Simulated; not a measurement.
## Quasiparticle gap of GaCuSe2 (I-42d)

Wanted: the gap of GaCuSe2 (I-42d) with a many-body correction, and the time that it takes.

Method: HSE06, then G0W0 on it, plane waves, PAW, in the unnamed code.

**Experimental background.**

- Gap 1.7 eV: thermal gap from Hall coefficient in intrinsic region, perpendicular to c; temperature-dependent Hall effect; bulk crystal (n-type Bridgman-grown single crystal) (“Growth and anisotropy of transport properties of CuGaSe2 single crystals”, 2018, pmc:6251020).

- Gap 1.72 eV: thermal gap from intrinsic conductivity perpendicular to c, 380-530 K; temperature-dependent electrical conductivity; bulk crystal (n-type Bridgman-grown single crystal) (“Growth and anisotropy of transport properties of CuGaSe2 single crystals”, 2018, pmc:6251020).

In doubt: masses and optical values from hybrid runs of this build are listed as unsure (step 3), which bears on the screening that GW takes from such a start; one-shot GW on d or f shells is unsure (step 3), so the values of those runs are not to be relied on.

### Step 1. Set-up

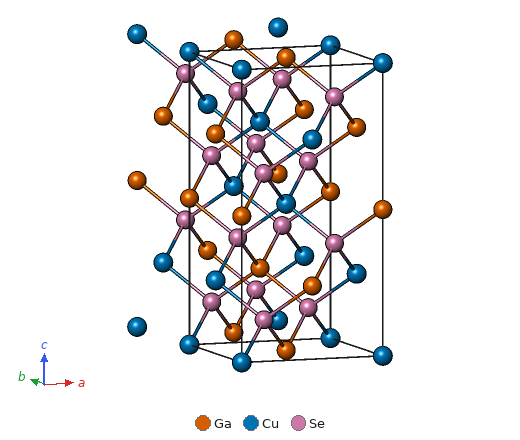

Start, viewed slightly off an axis; gallium orange, copper blue, selenium pink. 1×2×1 cells are drawn. This picture shows the conventional cell, with its axes. Bonds to atoms that aren't drawn are left out. Some periodic images of atoms are drawn too.

The cell and positions come from the Crystallography Open Database and are kept as given unless a step says otherwise.

The logs state that the PAW files were generated under PBE.

### Step 2. HSE06 levels on the mesh and at listed points

HSE06 mixes in a quarter of exact exchange at short range.

This step: DFT, HSE06, plane waves, PAW; PAW set soft_1.

The input, input.yaml:

```yaml
crystal:
  lattice:
    - [-2.80955, 2.80955, 5.513]
    - [2.80955, -2.80955, 5.513]
    - [2.80955, 2.80955, -5.513]
  atoms:
    - { symbol: Ga, position: [0.5, 0.5, 0.0] }
    - { symbol: Ga, position: [0.25, 0.75, 0.5] }
    - { symbol: Cu, position: [0.0, 0.0, 0.0] }
    - { symbol: Cu, position: [0.75, 0.25, 0.5] }
    - { symbol: Se, position: [0.375, 0.37562, 0.50062] }
    - { symbol: Se, position: [0.62438, 0.125, 0.99938] }
    - { symbol: Se, position: [0.875, 0.87438, 0.49938] }
    - { symbol: Se, position: [0.12562, 0.625, 0.00062] }
kpoints:
  mp_grid: { grid: [4, 4, 4] }
  band_path:
    path:
      - [0.0, 0.0, 0.0]
      - [0.0, 0.0, 0.5]
      - [0.25, 0.25, 0.25]
      - [0.0, 0.5, 0.0]
      - [0.5, 0.5, -0.5]
      - [0.31492883, 0.68507117, -0.31492883]
      - [-0.31492883, 0.31492883, 0.31492883]
      - [-0.12985765, 0.12985765, 0.5]
    npoints: 1
hamiltonian:
  xc: hse06
  pseudopotentials: { kind: paw, paw: { folder: soft_1 } }
scf:
  occupations: { method: fixed }
  n_extra_bands: 6
output:
  eigenvalues: true
```

Command:

```bash
$ dft run input.yaml --threads 24 --pin off --max-ram 110592MiB --backend cuda --events-out ev --progress --plain --runs-dir out --devices 1 --max-vram 157GiB
```

Numbers of over 12 decimals in the logs are rounded to 6 here.

The log of the run:

```text
scf.n_extra_bands = 6 over 64 filled bands (N_el = 128.0): the run solves 70 bands
GPUs: using 1 of 1 available (devices: 1).
Engine: dft, aarch64-unknown-linux-gnu
Pseudopotentials: kind: paw
Pseudopotential: Ga, paw, valence charge 13, recommended cutoff 420 eV (normal), soft_1/Ga.paw
Pseudopotential: Cu, paw, valence charge 19, recommended cutoff 420 eV (normal), soft_1/Cu.paw
Pseudopotential: Se, paw, valence charge 16, recommended cutoff 420 eV (normal), soft_1/Se.paw
Functional definition: HSE06
  parameter a = 0.25
  parameter omega = 0.11/bohr
  exchange = pbe_x - a*pbe_x_sr(omega) + a*exact_x_sr(omega)
  correlation = pbe_c
davidson cushion auto → on  (no smearing: the cushion is to keep the highest requested band from converging to the state above it; pin scf.eigensolver.cushion to override)
[...]
Crystal: 8 atoms, lattice volume = 174.069 Å³
Basis set: ecut = 420 eV, 3451 PW (Γ)
Bands: 70, of which v1, the nominal top of the filled ones, is band 64 counted from 1 (63 counted from 0)
Symmetry: 8 space group operations
Space group: I-42d (ITA 122), of the structure as read, at distance tolerance 5.6e-5 Å
k-points: 13 of 64 (time reversal used)
Non-local potential: Ga, projectors of the file, l = 0: 2, l = 1: 2, l = 2: 3, l = 3: 1
Non-local potential: Cu, projectors of the file, l = 0: 3, l = 1: 2, l = 2: 3, l = 3: 1
Non-local potential: Se, projectors of the file, l = 0: 2, l = 1: 2, l = 2: 3, l = 3: 1
PAW form: soft (Blöchl's): semilocal exchange-correlation on the pseudo side does not see the compensation charge
PAW frozen core: Ga, regenerated for the run's functional, and the local potential with it (the file was generated under x = pbe(κ = 0.804, μ = 0.219515), c = pbe(β = 0.066725))
PAW frozen core: Cu, regenerated for the run's functional, and the local potential with it (the file was generated under x = pbe(κ = 0.804, μ = 0.219515), c = pbe(β = 0.066725))
PAW frozen core: Se, regenerated for the run's functional, and the local potential with it (the file was generated under x = pbe(κ = 0.804, μ = 0.219515), c = pbe(β = 0.066725))
PAW one-centre angular grid: Ga, 590 points (default); XC on 64 Gauss nodes
PAW one-centre angular grid: Cu, 590 points (default); XC on 64 Gauss nodes
PAW one-centre angular grid: Se, 590 points (default); XC on 64 Gauss nodes
Initial density: superposition of atomic densities (chi_scale 0.1, normalization cell, long waves kept (reshape's long-wave potential 0.00 eV rms))
Initial wavefunctions: pseudopotential atomic-orbital guess
[...]
Functional: x = pbe(κ = 0.804, μ = 0.219515), c = pbe(β = 0.066725), warm-up for x = pbe(κ = 0.804, μ = 0.219515) + 0.25 (exact − pbe) at short range (hse, ω = 0.207870 Å⁻¹), c = pbe(β = 0.066725); HSE06 as pw.x's `hse` composes it (authors' and Libxc's form: `xc: wpbeh`)
SCF iter   1: F=—  HF=-42697.113433 eV  |F-HF|=—  |Δ(HF+E_count)|=         —  Δρ=6.08e-2  dr2=4.44e0  ethr=1.00e-1  ⟨swp⟩=5.3  Hψ=2376  notcnv=0
preconditioner: auto → none  [insulator: Δε(μ)=0.537 eV  Ē_g=11.438 eV  n_scr=60 (ndim 8)  ℏωp=23.9 eV  f_vac=0.054]
SCF iter   2: F=—  HF=-42698.271895 eV  |F-HF|=—  |Δ(HF+E_count)|=    1.16e0  Δρ=1.15e-1  dr2=1.59e1  ethr=3.47e-3  ⟨swp⟩=4.5  Hψ=2849  notcnv=0  defer=1
[...]
SCF iter   9: F=-42696.505075 eV  HF=-42696.505077 eV  |F-HF|=1.33e-6  |Δ(HF+E_count)|=   3.16e-6  Δρ=3.79e-5  dr2=1.48e-6  ethr=3.82e-8  ⟨swp⟩=4.0  Hψ=2324  notcnv=0
SCF 1 stopped early in 9 iterations: F = -42696.505075 eV  dr2 = 1.48e-6
  greatest PAW one-centre occupation: 1.000 electrons in one spin orbital (limit 2), on the Se atom at site 7 (counted from 0), in its partial waves of l = 2
[...]
Exchange kernel: α = 0.2500, screened, ω = 0.2079 Å⁻¹, Wigner–Seitz truncation, v(0) = 1046.6472 eV·Å³, q-mesh 4×4×4, nearest image of the exchange supercell L = 22.48 Å, pair-density grid 24×24×24, without the augmentation charges, whose exchange is taken in its separable form by FFT convolution over the k-point mesh (sized by the pseudopotential files, 40×40×30 at the most), smooth part of the exact exchange by density-matrix convolution in up to 5.96 GiB of GPU memory as planned if the GPU has room (build and FFT work areas not counted)
Frozen-core exchange: fock
SCF iter   1: F=—  HF=-42702.550832 eV  |F-HF|=—  |Δ(HF+E_count)|=         —  Δρ=3.28e-2  dr2=1.30e0  ethr=1.16e-8  ⟨swp⟩=10.5  Hψ=5987  notcnv=0
preconditioner: auto → none  [insulator: Δε(μ)=1.617 eV  Ē_g=13.116 eV  n_scr=60 (ndim 8)  ℏωp=23.9 eV  f_vac=0.126]
SCF iter   2: F=—  HF=-42702.326633 eV  |F-HF|=—  |Δ(HF+E_count)|=   2.24e-1  Δρ=1.55e-2  dr2=4.13e-1  ethr=1.16e-8  ⟨swp⟩=6.8  Hψ=4774  notcnv=0  defer=1
[...]
SCF iter   9: F=-42702.325570 eV  HF=-42702.325571 eV  |F-HF|=2.36e-7  |Δ(HF+E_count)|=   2.25e-5  Δρ=7.94e-6  dr2=1.44e-5  ethr=1.16e-8  ⟨swp⟩=4.0  Hψ=2575  notcnv=0
SCF 2 stopped early in 9 iterations: F = -42702.325570 eV  dr2 = 1.44e-5
  greatest PAW one-centre occupation: 1.000 electrons in one spin orbital (limit 2), on the Cu atom at site 3 (counted from 0), in its partial waves of l = 0
hybrid outer 1: dexx = +6.640e-2 eV, tail = 6.81e-4 eV
[...]
Exchange kernel: α = 0.2500, screened, ω = 0.2079 Å⁻¹, Wigner–Seitz truncation, v(0) = 1046.6472 eV·Å³, q-mesh 4×4×4, nearest image of the exchange supercell L = 22.48 Å, pair-density grid 24×24×24, without the augmentation charges, whose exchange is taken in its separable form by FFT convolution over the k-point mesh (sized by the pseudopotential files, 40×40×30 at the most), smooth part of the exact exchange by density-matrix convolution in up to 5.96 GiB of GPU memory as planned if the GPU has room (build and FFT work areas not counted)
Frozen-core exchange: fock
SCF iter   1: F=—  HF=-42702.324662 eV  |F-HF|=—  |Δ(HF+E_count)|=         —  Δρ=1.90e-4  dr2=4.99e-5  ethr=2.66e-6  ⟨swp⟩=3.5  Hψ=2107  notcnv=0
[...]
iter 2 solved again at ethr=8.34e-10 eV; its pass at ethr=3.24e-8 eV (dr2=1.07e-6 eV) is discarded
SCF iter   2: F=—  HF=-42702.324661 eV  |F-HF|=—  |Δ(HF+E_count)|=   1.49e-6  Δρ=3.79e-5  dr2=2.11e-6  ethr=8.34e-10  ⟨swp⟩=2.7  Hψ=5043  notcnv=0
SCF iter   3: F=—  HF=-42702.324668 eV  |F-HF|=—  |Δ(HF+E_count)|=   7.14e-6  Δρ=2.88e-5  dr2=1.00e-6  ethr=8.32e-10  ⟨swp⟩=4.8  Hψ=2867  notcnv=0
SCF iter   4: F=-42702.324668 eV  HF=-42702.324668 eV  |F-HF|=6.09e-9  |Δ(HF+E_count)|=   2.30e-7  Δρ=6.58e-6  dr2=5.47e-8  ethr=7.24e-10  ⟨swp⟩=3.0  Hψ=2317  notcnv=0
SCF 3 converged in 4 iterations: F = -42702.324668 eV  dr2 = 5.47e-8
hybrid outer 2: dexx = +6.537e-6 eV, tail = 4.43e-7 eV, Δε = 6.14e-3 eV (about 2.52e-4 eV left of the loop's levels)
[...]
NSCF: frozen V_eff on 8 k-points
hybrid SCF converged: 2 outer / 13 inner (+9 warm-up), last move |dexx| = 6.54e-6 eV, tail = 4.43e-7 eV
Stability not checked: this state was not tested for a lower state beside it, because the functional holds exact exchange (a hybrid, or Hartree-Fock), whose exchange loop this test does not read (fock_operator; see scf.lower_state_search)
Free energy (F): -42702.324666 eV
Frozen-core exchange: fock
Harris-Foulkes:  -42702.324666 eV  (|F-HF|=6.09e-9)
Internal energy: -42702.324666 eV  (E = F + TS)
E sigma→0 (E₀):  -42702.324666 eV
Fermi energy:    7.764713 eV
--- Per-component energies (eV) ---
  E_band       = -3024.635789
  E_kinetic    = 1183.924575
  E_local      = -25733.093366  (includes V_loc(G=0)·N_el)
  E_nonlocal   = 216.632010
  E_hartree    = 12740.262087
  E_xc         = -485.981263
  E_vxc        = -519.012770  (∫ρ·V_xc dr)
  E_exx        = -588.653355  (= α·E_x^exact, valence–valence)
  E_paw        = -15694.800316  (= ΣΔE_a)
  E_vpaw       = -2476.306825  (= ΣTr[D̂ρ^β])
  E_aug_tail   = 0.000059  (compensation charges beyond the density's cutoff)
  E_ewald      = -14336.105182
  E_core_change = -4.509914  (= ΣΔE_core)
  E_smearing   = -0.000000  (= −TS)
  E_closure    = 0.000000  (closes the sum)
  Σ components = -42702.324666   (vs F -42702.324666, Δ=0.00e0)
--- Band table (eV; the first three rows and the last of 13) ---
  k-point 0: bands = ["-109.0167", "-109.0167", "-64.8747", "-64.8744", "-64.8557", "-64.8557", "-64.8554", "-64.8554", "-43.7769", "-43.7769", "-43.7769", "-43.7769", "-43.7769", "-43.7768", "-43.7766", "-43.7766", "-43.7156", "-43.7156", "-43.7155", "-43.7155", "-43.6837", "-43.6836", "-43.6835", "-43.6835", "-43.6722", "-43.6721", "-43.6721", "-43.6721", "-10.1991", "-10.1977", "-10.1977", "-10.1047", "-10.0903",  [...]
  k-point 1: bands = ["-109.0167", "-109.0166", "-64.8747", "-64.8745", "-64.8557", "-64.8557", "-64.8555", "-64.8555", "-43.7769", "-43.7769", "-43.7769", "-43.7769", "-43.7768", "-43.7768", "-43.7767", "-43.7767", "-43.7156", "-43.7156", "-43.7155", "-43.7155", "-43.6837", "-43.6836", "-43.6835", "-43.6835", "-43.6722", "-43.6721", "-43.6721", "-43.6721", "-10.2022", "-10.2022", "-10.1845", "-10.1112", "-10.1016",  [...]
  k-point 2: bands = ["-109.0166", "-109.0166", "-64.8746", "-64.8746", "-64.8556", "-64.8556", "-64.8556", "-64.8556", "-43.7769", "-43.7769", "-43.7768", "-43.7768", "-43.7768", "-43.7768", "-43.7767", "-43.7767", "-43.7156", "-43.7156", "-43.7155", "-43.7155", "-43.6836", "-43.6836", "-43.6836", "-43.6836", "-43.6721", "-43.6721", "-43.6721", "-43.6721", "-10.2054", "-10.2054", "-10.1504", "-10.1504", "-10.0983",  [...]
  k-point 12: bands = ["-109.0166", "-109.0166", "-64.8746", "-64.8746", "-64.8556", "-64.8556", "-64.8555", "-64.8555", "-43.7770", "-43.7770", "-43.7768", "-43.7768", "-43.7768", "-43.7768", "-43.7766", "-43.7766", "-43.7156", "-43.7156", "-43.7155", "-43.7155", "-43.6837", "-43.6837", "-43.6835", "-43.6835", "-43.6721", "-43.6721", "-43.6721", "-43.6721", "-10.2021", "-10.2021", "-10.1579", "-10.1579", "-10.0833", [...]
```

Run time: 9.7 s. Hardware: 1 × NVIDIA GB200 with 24 threads of Arm Neoverse V2, shared host; peak memory 1.9 GiB; 1.8 min of CPU time.

Numbers from this step:

| Item | Value |
| --- | --- |
| gap | 1.430 eV |
| valence top at | Γ |
| conduction bottom at | Γ |
| least direct gap | 1.430 eV |
| exact-exchange fraction | 0.25 |

Over mesh and listed points the gap is 1.430 eV, direct, at k = Γ.

### Step 3. G0W0 on the 4×4×4 mesh

G0W0 replaces the xc potential by a self-energy built once from the orbitals of the start. Levels are corrected in the window of bands that the input names, at points of the mesh.

This step: G0W0 on HSE06, plane waves, PAW; PAW set soft_1.

input.yaml, the sections that differ from step 2:

```yaml
kpoints:
  mp_grid: { grid: [4, 4, 4] }
scf:
  occupations: { method: fixed }
gw:
  n_empty_bands: 443
  ecut_chi: 108
  qp_bands: [v2, c2]
  qp_kpoints: band_edges
  screening: { model: contour_deformation }
# crystal, hamiltonian: as in step 2
# output: removed
```

The log of the run:

```text
GPUs: using 1 of 1 available (devices: 1).
[...]
Crystal: 8 atoms, lattice volume = 174.069 Å³
Basis set: ecut = 420 eV, 3451 PW (Γ)
Bands: 77, of which v1, the nominal top of the filled ones, is band 64 counted from 1 (63 counted from 0)
Symmetry: 8 space group operations
[...]
k-points: 13 of 64 (time reversal used)
[...]
SCF iter   1: F=—  HF=-42697.428127 eV  |F-HF|=—  |Δ(HF+E_count)|=         —  Δρ=5.95e-2  dr2=4.34e0  ethr=1.00e-1  ⟨swp⟩=7.3  Hψ=2869  notcnv=0
[...]
SCF iter   2: F=—  HF=-42698.026249 eV  |F-HF|=—  |Δ(HF+E_count)|=   5.98e-1  Δρ=1.06e-1  dr2=1.33e1  ethr=3.39e-3  ⟨swp⟩=4.4  Hψ=3048  notcnv=0  defer=2
[...]
SCF iter   9: F=-42696.505076 eV  HF=-42696.505076 eV  |F-HF|=1.41e-7  |Δ(HF+E_count)|=   1.05e-6  Δρ=1.60e-5  dr2=2.02e-7  ethr=6.32e-9  ⟨swp⟩=4.0  Hψ=3007  notcnv=0
SCF 1 stopped early in 9 iterations: F = -42696.505076 eV  dr2 = 2.02e-7
[...]
hybrid outer 1: dexx = +5.785e-2 eV, tail = 5.51e-4 eV
[...]
SCF 3 converged in 4 iterations: F = -42702.324666 eV  dr2 = 2.69e-8
[...]
guard bands above this table: 7 of the run's 77 bands. The solve was not asked for them (output.publish_guard_bands: true or output.eigenvalues: true publishes all)
--- G₀W₀: contour deformation, 7 samples at zero and on the imaginary axis and 2 off it, 64 q-points, 443 empty bands' worth ---
  eigenvalues of the whole cell's RPA ε∞ on this k-mesh (on a slab, of 1 + 4πα/V) = 6.9529, 6.9529, 7.1125; static W/v taken at q = 0 is 0.142827
  bands read: the sum over 507 bands ends inside a degenerate multiplet in 4 slots, whose members it reads at an even weight; the widest, k=2: bands 507 to 508 (counted from 1) at 1/2 each
  gw.qp_kpoints: band_edges: 8 of 13 stored k-points solved, in 1 pass; an edge of the gap read off the rows below is read off those points alone
    valence top: of the k-points left out ik 8 came nearest to being solved in a further pass, in band 63 (counted from 1, as in the quasiparticle table): it holds the edge there only if its correction is more favourable than any solved in that band by at least 0.440 eV; those differ by 0.146 eV
    conduction bottom: of the k-points left out ik 7 came nearest to being solved in a further pass, in band 66 (counted from 1, as in the quasiparticle table): it holds the edge there only if its correction is more favourable than any solved in that band by at least 1.131 eV; those differ by 0.206 eV
    ik  band        ε_KS         Σx   Σc(E_QP)       V_xc       Z   E_QP_lin       E_QP  E_QP is
     0    63      7.6456   -28.3420     3.3910   -25.1310  0.7634     7.8251     7.8256  root
     0    64      7.7647   -28.7080     3.4718   -25.4310  0.7625     7.9589     7.9595  root
     0    65      9.1944   -10.4137    -3.5000   -14.1127  0.8084     9.3939     9.3934  root
     0    66     10.6384    -8.4778    -3.3022   -11.8101  0.8095    10.6686    10.6686  root
     1    63      6.9973   -30.5240     4.3150   -26.4889  0.7449     7.2758     7.2772  root
     1    64      7.4577   -28.4887     3.5591   -25.1146  0.7601     7.6422     7.6427  root
     1    65     10.5934   -11.4038    -3.5471   -15.1953  0.7959    10.8388    10.8379  root
     1    66     11.0741   -10.3508    -3.4641   -13.9834  0.7991    11.2430    11.2426  root
     2    63      7.1619   -29.5553     4.0250   -25.7590  0.7518     7.3896     7.3906  root
     2    64      7.1619   -29.5553     4.0250   -25.7590  0.7518     7.3896     7.3906  root
     2    65     10.0806   -10.6186    -3.4798   -14.3179  0.8028    10.3009    10.3002  root
     2    66     10.0806   -10.6186    -3.4798   -14.3179  0.8028    10.3009    10.3002  root
     3    63      7.0861   -28.8288     3.7784   -25.2607  0.7542     7.2957     7.2964  root
     3    64      7.4902   -28.8533     3.6531   -25.4041  0.7584     7.6935     7.6941  root
     3    65     10.4820   -11.7061    -3.4489   -15.3956  0.7971    10.7234    10.7226  root
     3    66     11.4447   -10.7837    -3.5802   -14.5641  0.7938    11.6456    11.6449  root
     6    63      7.2271   -29.3048     3.8506   -25.6740  0.7546     7.4461     7.4469  root
     6    64      7.2770   -29.1548     3.8302   -25.5408  0.7548     7.4924     7.4932  root
     6    65     10.2582   -10.4565    -3.5591   -14.2280  0.8017    10.4711    10.4705  root
     6    66     10.9753   -10.7623    -3.4652   -14.4219  0.7976    11.1703    11.1697  root
     9    63      6.5006   -31.5340     4.6913   -27.1691  0.7356     6.8248     6.8269  root
     9    64      7.2694   -28.9954     3.7757   -25.4298  0.7556     7.4788     7.4795  root
     9    65     10.7911   -11.3563    -3.4334   -15.0202  0.7960    11.0224    11.0216  root
     9    66     10.9817   -10.4555    -3.4892   -14.1228  0.7983    11.1604    11.1599  root
    11    63      6.7213   -30.4996     4.3701   -26.4134  0.7422     7.0038     7.0053  root
    11    64      6.7213   -30.4996     4.3701   -26.4134  0.7422     7.0038     7.0053  root
    11    65     10.8071   -11.1311    -3.5442   -14.9061  0.7963    11.0388    11.0380  root
    11    66     10.8071   -11.1311    -3.5442   -14.9061  0.7963    11.0388    11.0380  root
    12    63      6.6506   -31.0519     4.5753   -26.7737  0.7396     6.9459     6.9476  root
    12    64      6.6506   -31.0519     4.5753   -26.7737  0.7396     6.9459     6.9476  root
    12    65     10.6760   -11.7905    -3.2294   -15.2562  0.7969    10.9132    10.9124  root
    12    66     10.6760   -11.7905    -3.2294   -15.2562  0.7969    10.9132    10.9124  root
```

Elapsed: 39 s, on 1 × NVIDIA GB200 with 24 threads; peak memory 3.2 GiB.

This step gave:

```yaml
bands_summed: 507
rpa_eps_infinity_on_this_mesh_eigenvalues: 6.953, 6.953, 7.112
plane_waves_in_the_screening_matrix: 445
q_points_in_the_mesh: 64
g0w0_gap_over_the_corrected_points: 1.434 eV
k_of_the_valence_top: 0, 0, 0
k_of_the_conduction_bottom: 0, 0, 0
starting_gap_on_the_mesh: 1.430 eV
z_at_the_valence_top: 0.7625
z_at_the_conduction_bottom: 0.8084
least_direct_g0w0_gap_over_the_corrected_points: 1.434 eV
```

Over 8 of 13 irreducible mesh points the G0W0 gap is 1.434 eV, direct, at k = Γ. The HSE06 gap of this run on the mesh is 1.430 eV. The two states that bound the G0W0 gap lie that far apart at the start, so the correction of the gap is 1.434 − 1.430 = +0.004 eV.

[end of part 1 of 2]

[Paths, hosts, dates, memory and timing lines, banners, echoed tables and standing remarks are left out of the program output.]

[Logs are printed without paths, hosts, clocks, repeated set-up lines and the standing remarks that a program may print on its own settings, such as how far it seeks lower states.]

[Runs of the session that timed out or met a known fault of the program may be left out.]

[Cells called generated may have been cut or substituted from an entry of the Crystallography Open Database or the Materials Project.]

[Hosts, paths, dates, database ids (printed as entryN), source tags and the programs' standing remarks are cut or masked in the printed files.]

[Where an RPA ε∞ is given, it is that of the G0W0 mesh and is not shown converged in it. Names of k-points follow the symmetry that the program found, which can be lower than the space group named. Band edges on a path are those of the sampled points; other points can move an edge, and change direct to indirect where valleys lie close.]

[Hybrid gaps are those of their k-mesh and are not shown converged in it.]
